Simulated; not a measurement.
## FeWClO4: field-gradient calculation (part 1 of 2)

The run: field-gradient calculation of FeWClO4 (14 atoms in the cell). Method and program: DFT, PBE, plane waves, PAW, spin-polarised.

Figures and captions count atoms from 1; the log counts them from 0 in places.

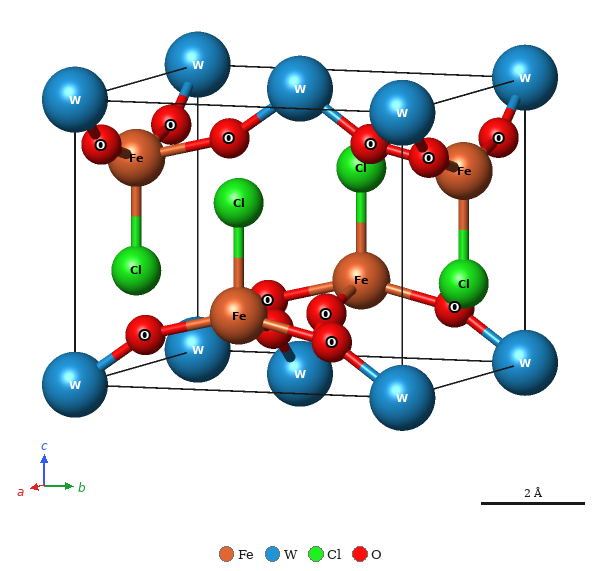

The input geometry (ball-and-stick view of the cell of the calculation, seen slightly off an axis). Near neighbours in the crystal (not all of them lie inside the picture): Fe has 1 Cl at 2.20 Å and 4 O at 1.99 Å; W has 4 O at 1.79 Å; Cl has 1 Fe at 2.20 Å; O has 1 Fe at 1.99 Å and 1 W at 1.79 Å.

Input:
```yaml
crystal:
  lattice:
    - [6.799758, 0.0, 0.0]
    - [0.0, 6.799758, 0.0]
    - [0.0, 0.0, 5.576939]
  atoms:
    - { symbol: Fe, position: [0.0, 0.5, 0.2657262866], spin: 5.0 }
    - { symbol: Fe, position: [0.5, 0.0, 0.7342737134], spin: 5.0 }
    - { symbol: W, position: [0.0, 0.0, 0.0] }
    - { symbol: W, position: [0.5, 0.5, 0.0] }
    - { symbol: Cl, position: [0.0, 0.5, 0.6607383679] }
    - { symbol: Cl, position: [0.5, 0.0, 0.3392616321] }
    - { symbol: O, position: [0.215372153, 0.0, 0.815723916] }
    - { symbol: O, position: [0.5, 0.284627847, 0.815723916] }
    - { symbol: O, position: [0.0, 0.215372153, 0.184276084] }
    - { symbol: O, position: [0.0, 0.784627847, 0.184276084] }
    - { symbol: O, position: [0.284627847, 0.5, 0.184276084] }
    - { symbol: O, position: [0.5, 0.715372153, 0.815723916] }
    - { symbol: O, position: [0.784627847, 0.0, 0.815723916] }
    - { symbol: O, position: [0.715372153, 0.5, 0.184276084] }
magnetization:
  spin_polarized: true
kpoints:
  mp_grid: { grid: [3, 3, 4] }
scf:
  occupations: { method: fermi_dirac, width: 0.02 }
  lower_state_search: light
hamiltonian:
  xc: pbe
  pseudopotentials: { kind: paw }
output:
  forces: true
  stress: true
  populations: true
  efg:
    quadrupole_moments_barn: { Fe: 0.16, Cl: -0.08112, O: -0.02558 }
    contact_densities: true
  write_density: true
  write_potential: true
  elf: true
  volumetric_format: npy
```

Machine: 4 threads of Arm Neoverse V1, 24 GiB of memory available, shared host.

Command:
```bash
dft run input.yaml --threads 4 --pin off --max-ram 8192MiB --backend cpu --events-out ev --progress --plain --runs-dir out
```

Log:
```
Warning: where an SCF of this run starts from atoms to list the orders of its open shells, Fe (sites 0, 1, from 0) starts with 4.00 μB on its 3d shell, in the place of the 5.00 μB that the deck gives it: its open shells can hold no more by Hund's first rule. To start from spheres of the given moment, type scf.initial_density.shell_occupations: []
W: output.efg is read without spin–orbit coupling, which moves field gradients at and beside such atoms by some per cent and up to a factor of two; PAW files take it under magnetization.noncollinear and magnetization.spin_orbit
Engine: dft, aarch64-unknown-linux-gnu
Pseudopotentials: kind: paw
Pseudopotential: Fe, paw, valence charge 16, recommended cutoff 420 eV (normal), Fe.paw
Pseudopotential: W, paw, valence charge 14, recommended cutoff 420 eV (normal), W.paw
Pseudopotential: Cl, paw, valence charge 7, recommended cutoff 420 eV (normal), Cl.paw
Pseudopotential: O, paw, valence charge 6, recommended cutoff 420 eV (normal), O.paw
Functional definition: PBE
  parameter kappa = 0.804
  parameter beta = 0.06672455060314922
  exchange = pbe_x(kappa = kappa, mu = beta*pi^2/3)
  correlation = pbe_c(beta = beta)
Crystal: 14 atoms, lattice volume = 257.859 Å³
Basis set: ecut = 420 eV, 5031 PW (Γ), exchange–correlation on 96×96×80 points (8 copies of the dense FFT grid, shifted against one another)
Bands: 80, of which v1, the nominal top of the filled ones, is band 61 counted from 1 (60 counted from 0)
Symmetry: 16 space group operations
Space group: P4/nmm (ITA 129), of the structure as read, at distance tolerance 6.4e-5 Å
Magnetic group: BNS 129.411 (UNI 1071), of the structure as read, at distance tolerance 6.4e-5 Å
k-points: 9 of 36
Non-local potential: Fe, projectors of the file, l = 0: 3, l = 1: 2, l = 2: 3, l = 3: 1
Non-local potential: W, projectors of the file, l = 0: 3, l = 1: 2, l = 2: 2, l = 3: 1
Non-local potential: Cl, projectors of the file, l = 0: 2, l = 1: 2, l = 2: 2
Non-local potential: O, projectors of the file, l = 0: 2, l = 1: 2, l = 2: 1
PAW form: soft (Blöchl's): semilocal exchange-correlation on the pseudo side does not see the compensation charge
PAW one-centre angular grid: Fe, 590 points (default); XC on 64 Gauss nodes
PAW one-centre angular grid: W, 590 points (default); XC on 64 Gauss nodes
PAW one-centre angular grid: Cl, 110 points (default); XC on 64 Gauss nodes
PAW one-centre angular grid: O, 110 points (default); XC on 64 Gauss nodes
Initial density: superposition of atomic densities (chi_scale 0.1, normalization cell, long waves kept (reshape's long-wave potential 0.05 eV rms))
Starting moments: Σ|m| = 10 μB on 2 of 14 sites
Initial wavefunctions: pseudopotential atomic-orbital guess
Functional: x = pbe(κ = 0.804, μ = 0.2195149727645171), c = pbe(β = 0.06672455060314922)
SCF iter   1: F=—  HF=-36438.646394 eV  |F-HF|=—  |Δ(HF+E_count)|=         —  Δρ=6.65e-2 (↑6.65e-2 ↓5.90e-2)  dr2=5.17e1  dr2_m=7.54e-1  M=9.865 μB ∫|m|=9.865 μB  β_m=0.30  ethr=3.10e-3  ⟨swp⟩=6.3  Hψ=5521  notcnv=0  defer=7
Mixer restart at iter 1: flushing history
preconditioner: auto → Resta (q_TF=auto, 2.408 Å⁻¹)  ε∞=4.8  [insulator: Δε(μ)=0.163 eV  Ē_g=11.282 eV  σ=0.020 eV  W_gap=0.58  n_scr=64 (ndim 8)  ℏωp=21.9 eV  f_vac=0.134  D(μ)=4.19/eV (n_scr^D=18)  ε∞_Penn≈4.8]
spin=Collinear: Resta preconditioning applied to the charge; magnetization (m = ρ↑ − ρ↓) channel mixes plain (no charge-response kernel on spin).
SCF iter   2: F=—  HF=-36433.428921 eV  |F-HF|=—  |Δ(HF+E_count)|=    5.22e0  Δρ=2.67e-2 (↑2.67e-2 ↓2.39e-2)  dr2=4.91e0  dr2_m=6.70e-1  M=10.000 μB ∫|m|=10.005 μB  β_m=0.33  ethr=3.10e-3  ⟨swp⟩=3.0  Hψ=3005  notcnv=0  defer=214
SCF iter   3: F=—  HF=-36432.671751 eV  |F-HF|=—  |Δ(HF+E_count)|=   7.57e-1  Δρ=1.76e-2 (↑1.54e-2 ↓1.76e-2)  dr2=1.31e0  dr2_m=2.91e-1  M=10.000 μB ∫|m|=10.011 μB  β_m=0.53  ethr=3.10e-3  ⟨swp⟩=2.1  Hψ=1753  notcnv=0  defer=212
SCF iter   4: F=—  HF=-36432.590177 eV  |F-HF|=—  |Δ(HF+E_count)|=   8.16e-2  Δρ=1.18e-2 (↑5.43e-3 ↓1.18e-2)  dr2=5.27e-1  dr2_m=6.47e-2  M=10.000 μB ∫|m|=10.028 μB  β_m=0.50  ethr=1.08e-3  ⟨swp⟩=2.5  Hψ=2315  notcnv=0  defer=212
SCF iter   5: F=—  HF=-36432.605658 eV  |F-HF|=—  |Δ(HF+E_count)|=   1.55e-2  Δρ=4.55e-3 (↑1.62e-3 ↓4.55e-3)  dr2=7.47e-2  dr2_m=1.17e-2  M=10.000 μB ∫|m|=10.035 μB  β_m=0.69  ethr=4.32e-4  ⟨swp⟩=2.5  Hψ=2381  notcnv=0  defer=208
SCF iter   6: F=—  HF=-36432.627316 eV  |F-HF|=—  |Δ(HF+E_count)|=         —  Δρ=1.29e-3 (↑6.12e-4 ↓1.29e-3)  dr2=9.57e-3  dr2_m=5.30e-4  M=10.000 μB ∫|m|=10.037 μB  β_m=0.69  ethr=6.12e-5  ⟨swp⟩=2.1  Hψ=2042  notcnv=0  defer=208
Mixer restart at iter 6: flushing history
SCF iter   7: F=—  HF=-36432.628593 eV  |F-HF|=—  |Δ(HF+E_count)|=   1.28e-3  Δρ=1.09e-3 (↑9.62e-4 ↓1.09e-3)  dr2=6.75e-3  dr2_m=8.34e-5  M=10.000 μB ∫|m|=10.035 μB  β_m=0.56  ethr=7.84e-6  ⟨swp⟩=2.1  Hψ=2745  notcnv=0  defer=208
SCF iter   8: F=—  HF=-36432.629771 eV  |F-HF|=—  |Δ(HF+E_count)|=   1.18e-3  Δρ=2.75e-4 (↑2.75e-4 ↓2.69e-4)  dr2=5.13e-4  dr2_m=1.29e-5  M=10.000 μB ∫|m|=10.036 μB  β_m=0.78  ethr=5.53e-6  ⟨swp⟩=2.0  Hψ=2585  notcnv=0  defer=208
SCF iter   9: F=—  HF=-36432.631338 eV  |F-HF|=—  |Δ(HF+E_count)|=   1.57e-3  Δρ=3.25e-4 (↑1.36e-4 ↓3.25e-4)  dr2=5.26e-4  dr2_m=3.27e-5  M=10.000 μB ∫|m|=10.036 μB  β_m=0.86  ethr=4.20e-7  ⟨swp⟩=2.0  Hψ=2543  notcnv=0  defer=208
SCF iter  10: F=—  HF=-36432.631409 eV  |F-HF|=—  |Δ(HF+E_count)|=   7.13e-5  Δρ=8.78e-5 (↑8.78e-5 ↓7.92e-5)  dr2=6.27e-5  dr2_m=4.53e-7  M=10.000 μB ∫|m|=10.036 μB  β_m=0.79  ethr=4.20e-7  ⟨swp⟩=2.3  Hψ=2210  notcnv=0  defer=208
SCF iter  11: F=—  HF=-36432.631160 eV  |F-HF|=—  |Δ(HF+E_count)|=   2.50e-4  Δρ=4.21e-5 (↑1.63e-5 ↓4.21e-5)  dr2=7.90e-6  dr2_m=6.33e-7  M=10.000 μB ∫|m|=10.036 μB  β_m=0.90  ethr=5.14e-8  ⟨swp⟩=2.1  Hψ=2232  notcnv=0  defer=208
SCF iter  12: F=—  HF=-36432.631165 eV  |F-HF|=—  |Δ(HF+E_count)|=   5.19e-6  Δρ=1.58e-5 (↑8.77e-6 ↓1.58e-5)  dr2=1.33e-6  dr2_m=4.43e-8  M=10.000 μB ∫|m|=10.036 μB  β_m=0.91  ethr=6.48e-9  ⟨swp⟩=2.0  Hψ=1936  notcnv=0  defer=208
SCF iter  13: F=—  HF=-36432.631165 eV  |F-HF|=—  |Δ(HF+E_count)|=   1.96e-7  Δρ=2.12e-6 (↑2.12e-6 ↓1.78e-6)  dr2=4.34e-8  dr2_m=3.42e-10  M=10.000 μB ∫|m|=10.036 μB  β_m=0.96  ethr=1.09e-9  ⟨swp⟩=2.0  Hψ=2374  notcnv=0  defer=208
SCF iter  14: F=-36432.631165 eV  HF=-36432.631165 eV  |F-HF|=3.95e-9  |Δ(HF+E_count)|=   2.70e-8  Δρ=8.42e-7 (↑7.62e-7 ↓8.42e-7)  dr2=7.18e-9  dr2_m=2.65e-11  M=10.000 μB ∫|m|=10.036 μB  ethr=3.56e-11  ⟨swp⟩=14.9  Hψ=10869  notcnv=0
SCF 1 converged in 14 iterations: F = -36432.631165 eV  dr2 = 7.18e-9
  greatest PAW one-centre occupation: 1.003 electrons in one spin orbital (limit 2), on the Fe atom at site 1 (counted from 0), in its partial waves of l = 1
```

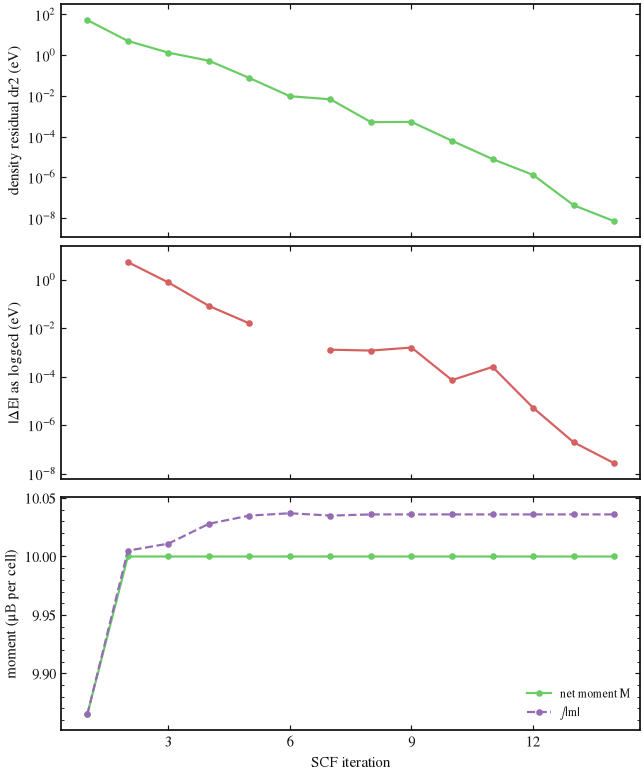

Convergence of the self-consistent field: density residual dr2, size of the energy change and magnetic moment against the SCF iteration. The residual falls almost steadily, with no more than small rises. The net moment goes from 9.9 to 10.0 μB per cell.

```
WARN: an SCF from antiferromagnetic starting moments (-5.00, 5.00, 0.00, 0.00, 0.00, 0.00, 0.00, 0.00, 0.00, 0.00, 0.00, 0.00, 0.00, 0.00 Bohr magnetons, atom by atom) was not made, by what the run has read of turns of its moments that order reads lower: the deck asks for what bars it, or types moments that do (magnetization.spin_polarized, in the input reference, names some of the keys), or the run goes by scf.lower_state_search: light, the default, which as a rule tries one only behind a close that has lost an order of both signs, or on which an open d or half-filled 4f shell of a PAW file has lost a moment that was set nearer to Hund's than to what is left; or, under a Hubbard U, one that names an f shell that the input leaves bare beside given moments, or a larger moment for a shell of low spin that is given one. standard, with a start from the atoms, tries one behind each close (in a relaxation, ahead of its steps or at their end). To set out from that order, type those moments (crystal.atoms[].spin; where shells were raised to Hund's moment, beside crystal.symmetry.detect: false) under scf.lower_state_search: light. The bands of the close that named these starting moments, or of the one ahead of a search that led to it (under cold or Methfessel-Paxton smearing those of the Gaussian ahead of it) read a cost of -26.15 meV for the turn to them, carried on from a small turn (-26.15 by the pairs of d shells alone)
SCF converged after 14 iterations
Magnetization: 10.0000 μB (66.0000 up, 56.0000 down)
Absolute magnetization: 10.0357 μB (∫|ρ↑−ρ↓|, with the PAW one-centre terms)
Spin contamination: 0.0128 ħ² per cell (⟨S²⟩ above its minimum at these occupations)
Per-site moments (μB) at R_I (Å): [(3.6965973887000647, 0.8200466332227722), (3.6965973887000643, 0.8200466332227722), (0.04200359147603542, 0.7380012807566785), (0.04200359147603556, 0.7380012807566784), (0.21472986421484505, 0.9087202911901704), (0.21472986421484525, 0.9087202911901708), (0.11032424659866699, 0.7380012807566785), (0.1103242465986667, 0.7380012807566785), (0.11032424659866664, 0.7380012807566786), (0.11032424659866669, 0.7380012807566787), (0.1103242465986673, 0.7380012807566786), (0.11032424659866664, 0.7380012807566784), (0.11032424659866685, 0.7380012807566786), (0.11032424659866666, 0.7380012807566785)]
Free energy (F): -36432.631165 eV
Harris-Foulkes:  -36432.631165 eV  (|F-HF|=3.95e-9)
Internal energy: -36432.631165 eV  (E = F + TS)
E sigma→0 (E₀):  -36432.631165 eV
Fermi energy:    3.816076 eV
--- Per-component energies (eV) ---
  E_band       = -1873.771894
  E_kinetic    = 3272.580410
  E_local      = -15440.951155  (includes V_loc(G=0)·N_el)
  E_nonlocal   = 891.590506
  E_hartree    = 6138.392973
  E_xc         = -1554.906188
  E_vxc        = -1751.500019  (∫ρ·V_xc dr)
  E_paw        = -22440.111627  (= ΣΔE_a)
  E_vpaw       = -1122.300330  (= ΣTr[D̂ρ^β])
  E_aug_tail   = 0.021406  (compensation charges beyond the density's cutoff)
  E_ewald      = -7299.247490
  E_smearing   = -0.000000  (= −TS)
  E_closure    = -0.000000  (closes the sum)
  Σ components = -36432.631165   (vs F -36432.631165, Δ=0.00e0)
--- Forces (eV/Å), atoms counted from 1 ---
  atom   1  Fe     0.00000000     0.00000000    -0.00281305
  atom   2  Fe     0.00000000     0.00000000     0.00281305
  atom   3  W      0.00000000     0.00000000     0.00000000
  atom   4  W      0.00000000     0.00000000     0.00000000
  atom   5  Cl     0.00000000     0.00000000     0.00010730
  atom   6  Cl     0.00000000     0.00000000    -0.00010730
  atom   7  O      0.00438173    -0.00000000     0.00167866
  atom   8  O      0.00000000    -0.00438173     0.00167866
  atom   9  O      0.00000000     0.00438173    -0.00167866
  atom  10  O      0.00000000    -0.00438173    -0.00167866
  atom  11  O     -0.00438173    -0.00000000    -0.00167866
  atom  12  O     -0.00000000     0.00438173     0.00167866
  atom  13  O     -0.00438173    -0.00000000     0.00167866
  atom  14  O      0.00438173     0.00000000    -0.00167866
  max |Σ_I F_I| component: 1.52e-18 eV/Å
--- Stress (GPa, compression-positive) ---
       -0.815803       0.000000       0.000000
        0.000000      -0.815803       0.000000
        0.000000       0.000000       0.491190
  P = ⅓ Tr σ = -0.3801 GPa (-3.801 kbar)
--- PAW observables at the nuclei: V_zz in 10²¹ V/m², potentials from the cell's mean, atoms counted from 1 ---
  atom   1  Fe V_zz =    +2.108233   η = 0.0000   by run symmetry: allowed   C_q = +8.1563 MHz
            electrostatic potential = -3197.652758 V   contact ρ = 100566.848660 e/Å³   contact ρ_s (e/Å³): all electrons -4.052620, valence +5.635527
  atom   2  Fe V_zz =    +2.108233   η = 0.0000   by run symmetry: allowed   C_q = +8.1563 MHz
            electrostatic potential = -3197.652758 V   contact ρ = 100566.848660 e/Å³   contact ρ_s (e/Å³): all electrons -4.052620, valence +5.635527
  atom   3  W  V_zz =    +8.521370   η = 0.0000   by run symmetry: allowed
            electrostatic potential = -14796.732619 V   contact ρ = 8822165.770530 e/Å³   contact ρ_s (e/Å³): all electrons +5.757597, valence +5.805588
  atom   4  W  V_zz =    +8.521370   η = 0.0000   by run symmetry: allowed
            electrostatic potential = -14796.732619 V   contact ρ = 8822165.770530 e/Å³   contact ρ_s (e/Å³): all electrons +5.757597, valence +5.805588
  atom   5  Cl V_zz =   +10.423640   η = 0.0000   by run symmetry: allowed   C_q = -20.4457 MHz
            electrostatic potential = -1774.475743 V   contact ρ = 24095.925448 e/Å³   contact ρ_s (e/Å³): all electrons +0.462516, valence +0.538772
  atom   6  Cl V_zz =   +10.423640   η = 0.0000   by run symmetry: allowed   C_q = -20.4457 MHz
            electrostatic potential = -1774.475743 V   contact ρ = 24095.925448 e/Å³   contact ρ_s (e/Å³): all electrons +0.462516, valence +0.538772
  atom   7  O  V_zz =    +4.309360   η = 0.3243   by run symmetry: allowed   C_q = -2.6654 MHz
            electrostatic potential = -619.322956 V   contact ρ = 2158.280848 e/Å³   contact ρ_s (e/Å³): all electrons +0.904535, valence +1.060796
  atom   8  O  V_zz =    +4.309360   η = 0.3243   by run symmetry: allowed   C_q = -2.6654 MHz
            electrostatic potential = -619.322956 V   contact ρ = 2158.280848 e/Å³   contact ρ_s (e/Å³): all electrons +0.904535, valence +1.060796
  atom   9  O  V_zz =    +4.309360   η = 0.3243   by run symmetry: allowed   C_q = -2.6654 MHz
            electrostatic potential = -619.322956 V   contact ρ = 2158.280848 e/Å³   contact ρ_s (e/Å³): all electrons +0.904535, valence +1.060796
  atom  10  O  V_zz =    +4.309360   η = 0.3243   by run symmetry: allowed   C_q = -2.6654 MHz
            electrostatic potential = -619.322956 V   contact ρ = 2158.280848 e/Å³   contact ρ_s (e/Å³): all electrons +0.904535, valence +1.060796
  atom  11  O  V_zz =    +4.309360   η = 0.3243   by run symmetry: allowed   C_q = -2.6654 MHz
            electrostatic potential = -619.322956 V   contact ρ = 2158.280848 e/Å³   contact ρ_s (e/Å³): all electrons +0.904535, valence +1.060796
  atom  12  O  V_zz =    +4.309360   η = 0.3243   by run symmetry: allowed   C_q = -2.6654 MHz
            electrostatic potential = -619.322956 V   contact ρ = 2158.280848 e/Å³   contact ρ_s (e/Å³): all electrons +0.904535, valence +1.060796
  atom  13  O  V_zz =    +4.309360   η = 0.3243   by run symmetry: allowed   C_q = -2.6654 MHz
            electrostatic potential = -619.322956 V   contact ρ = 2158.280848 e/Å³   contact ρ_s (e/Å³): all electrons +0.904535, valence +1.060796
  atom  14  O  V_zz =    +4.309360   η = 0.3243   by run symmetry: allowed   C_q = -2.6654 MHz
            electrostatic potential = -619.322956 V   contact ρ = 2158.280848 e/Å³   contact ρ_s (e/Å³): all electrons +0.904535, valence +1.060796
```

The run behind this (14 atoms in its input) took 16 s (wall time) on 4 threads of Arm Neoverse V1. The machine was shared with other jobs. The program was a development build.
